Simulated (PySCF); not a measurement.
# Cl2HSi(SH): NMR shifts at several levels of theory

Aim: compute the NMR shifts of Cl2HSi(SH) (`S[SiH](Cl)Cl`) at several levels, and see how far they spread and what each costs.

The runs use PySCF 2.14.0, with density-fitted response routines of our own; the level of theory stands in each step. All values are computed, except where a source is named. Atoms are numbered from 0 throughout.

**What was measured.**

From U. Herzog, Habilitationsschrift, TU Bergakademie Freiberg, 2002/2003, for a solution: 29Si shift of Si1 against TMS 1.94 ppm.

How close the calculation comes is told below.

### Step 1. The starting structure

6 atoms, charge 0, multiplicity 1; geometry from: GFN2-xTB.

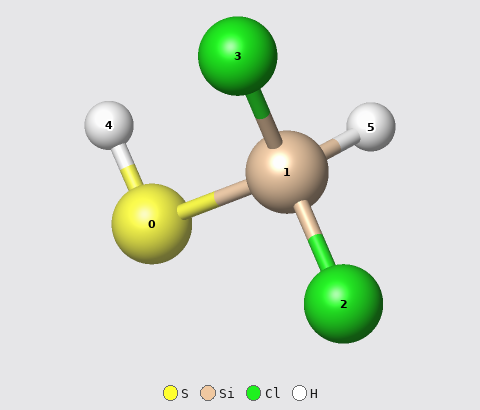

The starting geometry (sulfur yellow, silicon light orange, chlorine green, hydrogen white), atoms numbered.

### Step 2. Relaxing the molecule at PBE0-D3(BJ)/def2-SVP

The job: settings as JSON, then the geometry in Å.

```
{"job": {"xc": "PBE0", "basis": "def2-SVP", "d3": "d3bj", "grid": 1, "kind": "geom"}, "charge": 0, "multiplicity": 1}
S      1.395100    -0.898720    -0.449550
Si    -0.476910    -0.012210     0.140660
Cl    -1.946480    -1.082800    -0.697160
Cl    -0.553090     1.910150    -0.459810
H      2.156780     0.149100    -0.165030
H     -0.569140    -0.061550     1.587730
```

Standard output:

```text
step   0  E = -1608.35037455  max force = 0.027979
step   1  E = -1608.35331386  max force = 0.010312
step   2  E = -1608.35369047  max force = 0.001244
step   3  E = -1608.35373033  max force = 0.000601
step   4  E = -1608.35376980  max force = 0.001780
step   5  E = -1608.35381888  max force = 0.002653
step   6  E = -1608.35385659  max force = 0.002059
step   7  E = -1608.35387681  max force = 0.000729
step   8  E = -1608.35388364  max force = 0.000394
optimisation converged
```

Run time: 32 s. Hardware: 1 thread, shared host.

Step by step:

| step | energy from step 0 (eV) | largest force component (eV/Å) |
| --- | --- | --- |
| 0 | 0.0000 | 1.4387 |
| 1 | -0.0800 | 0.5303 |
| 2 | -0.0902 | 0.0640 |
| 3 | -0.0913 | 0.0309 |
| 4 | -0.0924 | 0.0915 |
| 5 | -0.0937 | 0.1364 |
| 6 | -0.0948 | 0.1059 |
| 7 | -0.0953 | 0.0375 |
| 8 | -0.0955 | 0.0203 |

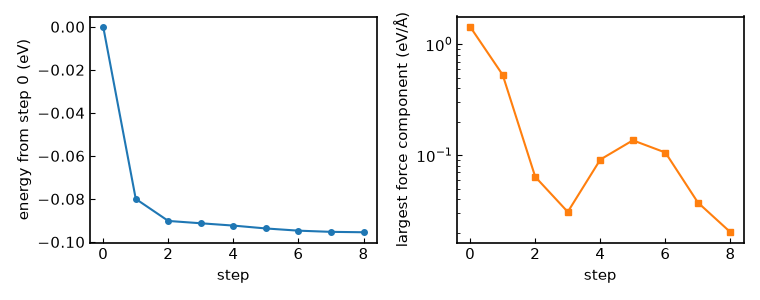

Energy and force, step by step.

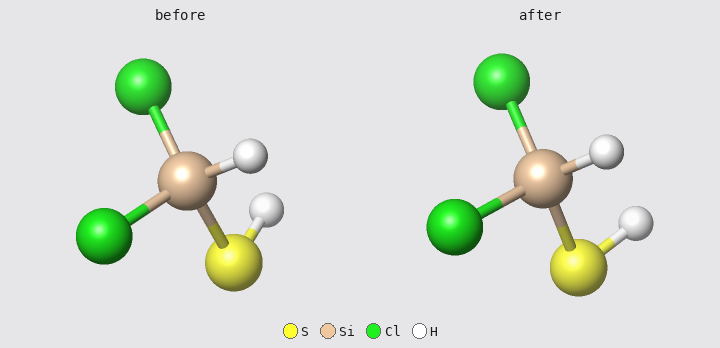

The geometry before (left) and after (right).

Distances of close pairs at the start and the end, largest changes first:

| bond | before (Å) | after (Å) | change (Å) |
| --- | --- | --- | --- |
| Si1–Cl2 | 2.002 | 2.048 | +0.046 |
| Si1–Cl3 | 2.015 | 2.056 | +0.040 |
| Si1–H5 | 1.451 | 1.481 | +0.030 |
| S0–Si1 | 2.154 | 2.124 | -0.030 |
| S0–H4 | 1.326 | 1.353 | +0.027 |

The final coordinates are the input of the step that follows.

| at the end point | value |
| --- | --- |
| point group (found at 0.08 Å tolerance) | C1 |
| rotational constants (GHz, main isotopes) | 2.460, 2.307, 1.284 |
| dipole moment (D) | 1.78 |

### Step 3. NMR shieldings: HF/pcSseg-2

The job: settings as JSON, then the geometry in Å.

```
{"job": {"kind": "nmr", "xc": "HF", "basis": "pcSseg-2", "pop": false}, "charge": 0, "multiplicity": 1}
S      1.294218    -0.961795    -0.624870
Si    -0.425593     0.045540     0.107957
Cl    -2.021604    -0.928094    -0.727812
Cl    -0.452480     2.019943    -0.464049
H      2.150913    -0.187975     0.081008
H     -0.539194     0.016350     1.584606
```

With the program's defaults for keys left out, this is: GIAO HF/pcSseg-2 NMR shielding, non-relativistic, gas phase.

Standard output:

```text
final grid: 57912 points
cycle   1  E = -1606.7569235947  dE =  3.562e-01  |g| = 4.685e-01  |ddm| = 1.950e+00
cycle   2  E = -1606.8139087210  dE = -5.699e-02  |g| = 2.702e-01  |ddm| = 6.357e-01
cycle   3  E = -1606.8312722569  dE = -1.736e-02  |g| = 4.156e-02  |ddm| = 2.325e-01
cycle   4  E = -1606.8322240385  dE = -9.518e-04  |g| = 1.274e-02  |ddm| = 6.302e-02
cycle   5  E = -1606.8323194903  dE = -9.545e-05  |g| = 3.707e-03  |ddm| = 2.120e-02
cycle   6  E = -1606.8323284082  dE = -8.918e-06  |g| = 1.058e-03  |ddm| = 6.468e-03
cycle   7  E = -1606.8323291885  dE = -7.803e-07  |g| = 2.711e-04  |ddm| = 2.154e-03
cycle   8  E = -1606.8323292392  dE = -5.078e-08  |g| = 5.665e-05  |ddm| = 6.299e-04
cycle   9  E = -1606.8323292415  dE = -2.323e-09  |g| = 1.818e-05  |ddm| = 1.250e-04
cycle  10  E = -1606.8323292418  dE = -2.974e-10  |g| = 5.776e-06  |ddm| = 4.635e-05
converged SCF energy = -1606.8323292418

GIAO shielding tensors (ppm)
atom      isotropic    diamagn.    paramagn.     s11        s22        s33       span
  0 S      675.126    1055.552    -380.426    543.373    651.390    830.614    287.241
  1 Si     375.581     871.601    -496.020    340.185    384.923    401.636     61.451
  2 Cl     921.052    1147.549    -226.497    822.787    905.829   1034.540    211.753
  3 Cl     877.393    1147.897    -270.503    783.402    837.733   1011.045    227.643
  4 H       30.538      30.405       0.133     22.937     27.154     41.523     18.587
  5 H       26.093      27.781      -1.689     22.903     23.337     32.038      9.135
```

It took 13 s on 1 thread, shared host.

The references, computed at this level on geometries of the same kind, shield at (ppm): 1H TMS 31.68, 29Si TMS 383.0, 33S CS2 522, 35Cl HCl 945. Their shielding less the atom's gives the shift. The references are single molecules in the gas phase. Atoms listed in one row are averaged.

| atoms | environment | σ (ppm) | δ (ppm) | measured |
| --- | --- | --- | --- | --- |
| H5 | hydrogen on a silicon bonded to 2 Cl, S | 26.09 | 5.59 | – |
| H4 | hydrogen on a sulfur bonded to Si | 30.54 | 1.14 | – |
| S0 | sulfur bonded to Si, H | 675 | -153 | – |
| Si1 | silicon bonded to 2 Cl, S, H | 375.6 | 7.4 | 1.9 |
| Cl2, Cl3 | chlorine bonded to Si | 899 | 46 | – |

Measured data from: solution; U. Herzog, Habilitationsschrift, TU Bergakademie Freiberg, 2002/2003, against TMS.

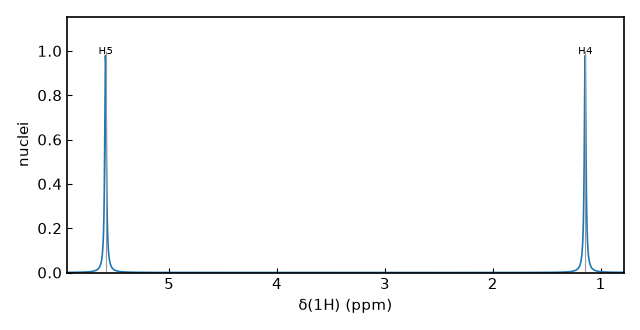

1H lines at the computed shifts, without couplings. Lines are broadened to a width of 0.02 ppm (Lorentzian).

### Step 4. NMR shieldings: LDA/pcSseg-2

Same as in step 3 but for these lines:

```diff
@@ -1,2 +1,2 @@
-{"job": {"kind": "nmr", "xc": "HF", "basis": "pcSseg-2", "pop": false}, "charge": 0, "multiplicity": 1}
+{"job": {"kind": "nmr", "xc": "LDA", "basis": "pcSseg-2", "pop": false}, "charge": 0, "multiplicity": 1}
 S      1.294218    -0.961795    -0.624870
```

With the program's defaults for keys left out, this is: GIAO LDA/pcSseg-2 NMR shielding, non-relativistic, gas phase.

Standard output:

```text
coarse grid: 7736 points
cycle   1  E = -1603.9981930708  dE =  2.820e-01  |g| = 4.032e-01  |ddm| = 2.046e+00
cycle   2  E = -1603.9459085031  dE =  5.228e-02  |g| = 6.041e-01  |ddm| = 9.146e-01
cycle   3  E = -1604.0321869088  dE = -8.628e-02  |g| = 1.127e-01  |ddm| = 6.306e-01
cycle   4  E = -1604.0345289486  dE = -2.342e-03  |g| = 5.236e-02  |ddm| = 1.436e-01
cycle   5  E = -1604.0352241413  dE = -6.952e-04  |g| = 7.192e-03  |ddm| = 4.911e-02
cycle   6  E = -1604.0352375664  dE = -1.343e-05  |g| = 2.155e-03  |ddm| = 9.391e-03
cycle   7  E = -1604.0352387164  dE = -1.150e-06  |g| = 5.474e-04  |ddm| = 2.326e-03
final grid: 57912 points
cycle   8  E = -1604.0276970537  dE = -7.926e-06  |g| = 1.815e-03  |ddm| = 9.261e-03
cycle   9  E = -1604.0276970768  dE = -2.315e-08  |g| = 1.076e-03  |ddm| = 1.545e-03
cycle  10  E = -1604.0276972007  dE = -1.239e-07  |g| = 4.253e-04  |ddm| = 1.162e-03
cycle  11  E = -1604.0276972478  dE = -4.704e-08  |g| = 8.086e-05  |ddm| = 4.646e-04
cycle  12  E = -1604.0276972491  dE = -1.332e-09  |g| = 1.772e-05  |ddm| = 8.531e-05
cycle  13  E = -1604.0276972492  dE = -7.185e-11  |g| = 4.406e-06  |ddm| = 1.841e-05
converged SCF energy = -1604.0276972492

GIAO shielding tensors (ppm)
atom      isotropic    diamagn.    paramagn.     s11        s22        s33       span
  0 S      586.197    1056.592    -470.395    456.981    572.341    729.269    272.287
  1 Si     275.623     876.076    -600.453    220.020    296.802    310.046     90.025
  2 Cl     794.008    1147.425    -353.417    661.084    775.292    945.648    284.564
  3 Cl     721.577    1147.807    -426.230    592.357    675.773    896.600    304.243
  4 H       29.289      29.314      -0.025     22.268     26.351     39.248     16.980
  5 H       23.736      26.705      -2.969     20.573     21.233     29.403      8.830
```

Wall time 23 s (1 thread, shared host).

In short: δ S0 -102, Si1 27.4, Cl2 184, H5 7.03, H4 1.48 ppm (means over like atoms).

### Step 5. NMR shieldings: PBE/pcSseg-2

Same as in step 4 but for these lines:

```diff
@@ -1,2 +1,2 @@
-{"job": {"kind": "nmr", "xc": "LDA", "basis": "pcSseg-2", "pop": false}, "charge": 0, "multiplicity": 1}
+{"job": {"kind": "nmr", "xc": "PBE", "basis": "pcSseg-2", "pop": false}, "charge": 0, "multiplicity": 1}
 S      1.294218    -0.961795    -0.624870
```

With the program's defaults for keys left out, this is: GIAO PBE/pcSseg-2 NMR shielding, non-relativistic, gas phase.

Standard output:

```text
coarse grid: 7736 points
cycle   1  E = -1608.7533229499  dE =  2.930e-01  |g| = 3.824e-01  |ddm| = 2.061e+00
cycle   2  E = -1608.7044848593  dE =  4.884e-02  |g| = 5.858e-01  |ddm| = 8.950e-01
cycle   3  E = -1608.7870294089  dE = -8.254e-02  |g| = 9.908e-02  |ddm| = 5.964e-01
cycle   4  E = -1608.7890403441  dE = -2.011e-03  |g| = 4.419e-02  |ddm| = 1.285e-01
cycle   5  E = -1608.7895222102  dE = -4.819e-04  |g| = 6.729e-03  |ddm| = 4.167e-02
cycle   6  E = -1608.7895343308  dE = -1.212e-05  |g| = 1.989e-03  |ddm| = 8.818e-03
cycle   7  E = -1608.7895353195  dE = -9.887e-07  |g| = 5.016e-04  |ddm| = 2.114e-03
final grid: 57912 points
cycle   8  E = -1608.8096899324  dE = -5.306e-05  |g| = 8.888e-03  |ddm| = 2.041e-02
cycle   9  E = -1608.8096751269  dE =  1.481e-05  |g| = 1.030e-02  |ddm| = 1.627e-02
cycle  10  E = -1608.8096988609  dE = -2.373e-05  |g| = 2.101e-03  |ddm| = 1.266e-02
cycle  11  E = -1608.8097002013  dE = -1.340e-06  |g| = 4.126e-04  |ddm| = 2.719e-03
cycle  12  E = -1608.8097002449  dE = -4.355e-08  |g| = 1.151e-04  |ddm| = 4.664e-04
cycle  13  E = -1608.8097002480  dE = -3.119e-09  |g| = 2.523e-05  |ddm| = 1.110e-04
cycle  14  E = -1608.8097002481  dE = -1.337e-10  |g| = 9.604e-06  |ddm| = 2.821e-05
converged SCF energy = -1608.8097002481

GIAO shielding tensors (ppm)
atom      isotropic    diamagn.    paramagn.     s11        s22        s33       span
  0 S      603.213    1056.638    -453.425    480.679    586.474    742.487    261.808
  1 Si     302.947     875.683    -572.736    250.086    322.880    335.874     85.788
  2 Cl     818.488    1147.730    -329.242    694.473    797.182    963.810    269.338
  3 Cl     752.328    1148.109    -395.781    631.751    704.767    920.466    288.714
  4 H       29.976      29.956       0.019     22.910     27.116     39.901     16.991
  5 H       24.428      27.399      -2.972     21.261     21.912     30.109      8.848
```

It took 29 s on 1 thread, shared host.

Key values: δ S0 -106, Si1 20.5, Cl2 149, H5 6.75, H4 1.20 ppm (means over like atoms).

### Step 6. Shielding tensors: BLYP/pcSseg-2

Same as in step 5 but for these lines:

```diff
@@ -1,2 +1,2 @@
-{"job": {"kind": "nmr", "xc": "PBE", "basis": "pcSseg-2", "pop": false}, "charge": 0, "multiplicity": 1}
+{"job": {"kind": "nmr", "xc": "BLYP", "basis": "pcSseg-2", "pop": false}, "charge": 0, "multiplicity": 1}
 S      1.294218    -0.961795    -0.624870
```

Level: GIAO BLYP/pcSseg-2 NMR shielding, non-relativistic, gas phase.

Standard output:

```text
coarse grid: 7736 points
cycle   1  E = -1609.4413531421  dE =  2.909e-01  |g| = 4.098e-01  |ddm| = 2.045e+00
cycle   2  E = -1609.3752127107  dE =  6.614e-02  |g| = 6.677e-01  |ddm| = 9.931e-01
cycle   3  E = -1609.4816032997  dE = -1.064e-01  |g| = 9.647e-02  |ddm| = 6.593e-01
cycle   4  E = -1609.4835011154  dE = -1.898e-03  |g| = 4.581e-02  |ddm| = 1.310e-01
cycle   5  E = -1609.4840247322  dE = -5.236e-04  |g| = 6.883e-03  |ddm| = 4.354e-02
cycle   6  E = -1609.4840369507  dE = -1.222e-05  |g| = 2.277e-03  |ddm| = 9.509e-03
cycle   7  E = -1609.4840382884  dE = -1.338e-06  |g| = 5.899e-04  |ddm| = 2.464e-03
final grid: 57912 points
cycle   8  E = -1609.4962361538  dE = -2.448e-05  |g| = 3.448e-03  |ddm| = 1.323e-02
cycle   9  E = -1609.4962328731  dE =  3.281e-06  |g| = 4.826e-03  |ddm| = 6.793e-03
cycle  10  E = -1609.4962381492  dE = -5.276e-06  |g| = 9.242e-04  |ddm| = 4.766e-03
cycle  11  E = -1609.4962383300  dE = -1.808e-07  |g| = 3.415e-04  |ddm| = 1.116e-03
cycle  12  E = -1609.4962383587  dE = -2.867e-08  |g| = 5.939e-05  |ddm| = 3.403e-04
cycle  13  E = -1609.4962383595  dE = -8.199e-10  |g| = 1.552e-05  |ddm| = 7.675e-05
converged SCF energy = -1609.4962383595

GIAO shielding tensors (ppm)
atom      isotropic    diamagn.    paramagn.     s11        s22        s33       span
  0 S      579.037    1056.836    -477.799    450.463    560.639    726.009    275.546
  1 Si     290.257     875.361    -585.105    235.822    310.152    324.796     88.974
  2 Cl     810.494    1148.137    -337.644    682.182    782.461    966.837    284.655
  3 Cl     743.785    1148.513    -404.728    618.112    688.974    924.270    306.158
  4 H       30.335      30.323       0.013     23.380     27.637     39.989     16.610
  5 H       24.720      27.647      -2.927     21.557     22.225     30.377      8.821
```

It took 28 s on 1 thread, shared host.

In short: δ S0 -91, Si1 19.4, Cl2 143, H5 6.66, H4 1.04 ppm (means over like atoms).

### Step 7. NMR shieldings: BP86/pcSseg-2

Same as in step 6 but for these lines:

```diff
@@ -1,2 +1,2 @@
-{"job": {"kind": "nmr", "xc": "BLYP", "basis": "pcSseg-2", "pop": false}, "charge": 0, "multiplicity": 1}
+{"job": {"kind": "nmr", "xc": "BP86", "basis": "pcSseg-2", "pop": false}, "charge": 0, "multiplicity": 1}
 S      1.294218    -0.961795    -0.624870
```

Level: GIAO BP86/pcSseg-2 NMR shielding, non-relativistic, gas phase.

Standard output:

```text
coarse grid: 7736 points
cycle   1  E = -1609.6094604625  dE =  2.940e-01  |g| = 3.896e-01  |ddm| = 2.053e+00
cycle   2  E = -1609.5562958640  dE =  5.316e-02  |g| = 6.095e-01  |ddm| = 9.175e-01
cycle   3  E = -1609.6450747187  dE = -8.878e-02  |g| = 9.749e-02  |ddm| = 6.115e-01
cycle   4  E = -1609.6470358064  dE = -1.961e-03  |g| = 4.390e-02  |ddm| = 1.263e-01
cycle   5  E = -1609.6475105608  dE = -4.748e-04  |g| = 6.826e-03  |ddm| = 4.100e-02
cycle   6  E = -1609.6475231081  dE = -1.255e-05  |g| = 1.969e-03  |ddm| = 8.869e-03
cycle   7  E = -1609.6475240771  dE = -9.690e-07  |g| = 5.090e-04  |ddm| = 2.113e-03
final grid: 57912 points
cycle   8  E = -1609.6640811962  dE = -3.359e-05  |g| = 8.088e-03  |ddm| = 1.414e-02
cycle   9  E = -1609.6640753278  dE =  5.868e-06  |g| = 7.668e-03  |ddm| = 1.061e-02
cycle  10  E = -1609.6640851502  dE = -9.822e-06  |g| = 2.324e-03  |ddm| = 8.896e-03
cycle  11  E = -1609.6640866506  dE = -1.500e-06  |g| = 3.690e-04  |ddm| = 2.421e-03
cycle  12  E = -1609.6640867228  dE = -7.215e-08  |g| = 8.715e-05  |ddm| = 4.006e-04
cycle  13  E = -1609.6640866850  dE =  3.777e-08  |g| = 2.688e-05  |ddm| = 1.160e-04
cycle  14  E = -1609.6640866852  dE = -1.828e-10  |g| = 6.239e-06  |ddm| = 2.942e-05
converged SCF energy = -1609.6640866852

GIAO shielding tensors (ppm)
atom      isotropic    diamagn.    paramagn.     s11        s22        s33       span
  0 S      599.419    1056.781    -457.361    476.124    582.657    739.477    263.353
  1 Si     301.288     875.774    -574.486    248.264    321.132    334.468     86.203
  2 Cl     818.755    1147.861    -329.106    693.919    797.636    964.711    270.793
  3 Cl     753.028    1148.246    -395.218    631.298    705.641    922.144    290.846
  4 H       30.060      29.961       0.099     23.007     27.228     39.946     16.939
  5 H       24.488      27.422      -2.933     21.332     21.983     30.150      8.818
```

Wall time 28 s (1 thread, shared host).

This run: δ S0 -105, Si1 20.8, Cl2 144, H5 6.75, H4 1.17 ppm (means over like atoms).

### Step 8. NMR shieldings: OPBE/pcSseg-2

Same as in step 7 but for these lines:

```diff
@@ -1,2 +1,2 @@
-{"job": {"kind": "nmr", "xc": "BP86", "basis": "pcSseg-2", "pop": false}, "charge": 0, "multiplicity": 1}
+{"job": {"kind": "nmr", "xc": "OPBE", "basis": "pcSseg-2", "pop": false}, "charge": 0, "multiplicity": 1}
 S      1.294218    -0.961795    -0.624870
```

With the program's defaults for keys left out, this is: GIAO OPBE/pcSseg-2 NMR shielding, non-relativistic, gas phase.

Standard output:

```text
coarse grid: 7736 points
cycle   1  E = -1609.3361978377  dE =  2.911e-01  |g| = 3.710e-01  |ddm| = 2.121e+00
cycle   2  E = -1609.2966503740  dE =  3.955e-02  |g| = 5.554e-01  |ddm| = 8.957e-01
cycle   3  E = -1609.3717633324  dE = -7.511e-02  |g| = 9.351e-02  |ddm| = 5.604e-01
cycle   4  E = -1609.3738249478  dE = -2.062e-03  |g| = 3.570e-02  |ddm| = 1.172e-01
cycle   5  E = -1609.3741305118  dE = -3.056e-04  |g| = 7.334e-03  |ddm| = 3.465e-02
cycle   6  E = -1609.3741450416  dE = -1.453e-05  |g| = 2.151e-03  |ddm| = 9.272e-03
cycle   7  E = -1609.3741462147  dE = -1.173e-06  |g| = 4.963e-04  |ddm| = 2.243e-03
final grid: 57912 points
cycle   8  E = -1609.3892397030  dE = -2.265e-04  |g| = 3.186e-02  |ddm| = 6.375e-02
cycle   9  E = -1609.3890990909  dE =  1.406e-04  |g| = 3.491e-02  |ddm| = 5.556e-02
cycle  10  E = -1609.3893677145  dE = -2.686e-04  |g| = 6.710e-03  |ddm| = 3.995e-02
cycle  11  E = -1609.3893801750  dE = -1.246e-05  |g| = 1.340e-03  |ddm| = 7.127e-03
cycle  12  E = -1609.3893806305  dE = -4.554e-07  |g| = 3.188e-04  |ddm| = 1.464e-03
cycle  13  E = -1609.3893806575  dE = -2.708e-08  |g| = 8.342e-05  |ddm| = 4.030e-04
cycle  14  E = -1609.3893806592  dE = -1.623e-09  |g| = 2.554e-05  |ddm| = 9.843e-05
cycle  15  E = -1609.3893806593  dE = -1.655e-10  |g| = 6.151e-06  |ddm| = 3.004e-05
converged SCF energy = -1609.3893806593

GIAO shielding tensors (ppm)
atom      isotropic    diamagn.    paramagn.     s11        s22        s33       span
  0 S      642.011    1057.047    -415.036    529.809    623.689    772.534    242.725
  1 Si     338.377     875.920    -537.543    290.784    356.382    367.965     77.181
  2 Cl     848.084    1148.113    -300.029    735.285    831.189    977.778    242.493
  3 Cl     789.770    1148.487    -358.717    680.733    747.959    940.619    259.887
  4 H       29.955      29.876       0.079     22.716     26.968     40.181     17.465
  5 H       24.589      27.598      -3.009     21.434     22.051     30.282      8.848
```

Wall time 30 s (1 thread, shared host).

Key values: δ S0 -125, Si1 17.2, Cl2 125, H5 6.61, H4 1.24 ppm (means over like atoms).

### Step 9. Shielding tensors: KT2/pcSseg-2

Same as in step 8 but for these lines:

```diff
@@ -1,2 +1,2 @@
-{"job": {"kind": "nmr", "xc": "OPBE", "basis": "pcSseg-2", "pop": false}, "charge": 0, "multiplicity": 1}
+{"job": {"kind": "nmr", "xc": "KT2", "basis": "pcSseg-2", "pop": false}, "charge": 0, "multiplicity": 1}
 S      1.294218    -0.961795    -0.624870
```

Method: GIAO KT2/pcSseg-2 NMR shielding, non-relativistic, gas phase.

Standard output:

```text
coarse grid: 7736 points
cycle   1  E = -1621.8823792670  dE =  3.217e-01  |g| = 4.312e-01  |ddm| = 2.032e+00
cycle   2  E = -1621.8292558124  dE =  5.312e-02  |g| = 6.300e-01  |ddm| = 9.894e-01
cycle   3  E = -1621.9226494964  dE = -9.339e-02  |g| = 1.120e-01  |ddm| = 6.623e-01
cycle   4  E = -1621.9259689622  dE = -3.319e-03  |g| = 2.045e-02  |ddm| = 1.222e-01
cycle   5  E = -1621.9260732493  dE = -1.043e-04  |g| = 7.046e-03  |ddm| = 2.595e-02
cycle   6  E = -1621.9260880515  dE = -1.480e-05  |g| = 1.529e-03  |ddm| = 8.542e-03
cycle   7  E = -1621.9260886201  dE = -5.687e-07  |g| = 3.347e-04  |ddm| = 1.750e-03
final grid: 57912 points
cycle   8  E = -1621.9595575599  dE = -2.617e-04  |g| = 2.650e-02  |ddm| = 3.887e-02
cycle   9  E = -1621.9595361459  dE =  2.141e-05  |g| = 2.014e-02  |ddm| = 2.863e-02
cycle  10  E = -1621.9595914998  dE = -5.535e-05  |g| = 7.327e-03  |ddm| = 2.299e-02
cycle  11  E = -1621.9596057899  dE = -1.429e-05  |g| = 1.346e-03  |ddm| = 7.380e-03
cycle  12  E = -1621.9596062681  dE = -4.782e-07  |g| = 2.433e-04  |ddm| = 1.469e-03
cycle  13  E = -1621.9596062829  dE = -1.478e-08  |g| = 6.732e-05  |ddm| = 3.129e-04
cycle  14  E = -1621.9596062840  dE = -1.187e-09  |g| = 1.547e-05  |ddm| = 8.541e-05
cycle  15  E = -1621.9596062841  dE = -4.684e-11  |g| = 7.400e-06  |ddm| = 2.330e-05
converged SCF energy = -1621.9596062841

GIAO shielding tensors (ppm)
atom      isotropic    diamagn.    paramagn.     s11        s22        s33       span
  0 S      620.695    1058.587    -437.893    502.216    606.731    753.137    250.921
  1 Si     331.585     878.026    -546.440    280.618    351.053    363.085     82.467
  2 Cl     829.568    1149.682    -320.114    708.080    810.136    970.489    262.408
  3 Cl     763.362    1150.104    -386.742    645.014    718.464    926.608    281.594
  4 H       29.928      30.000      -0.071     22.852     27.020     39.913     17.061
  5 H       24.472      27.388      -2.916     21.275     21.939     30.202      8.927
```

Wall time 35 s (1 thread, shared host).

In short: δ S0 -95, Si1 19.4, Cl2 146, H5 6.70, H4 1.25 ppm (means over like atoms).

[end of part 1 of 2]
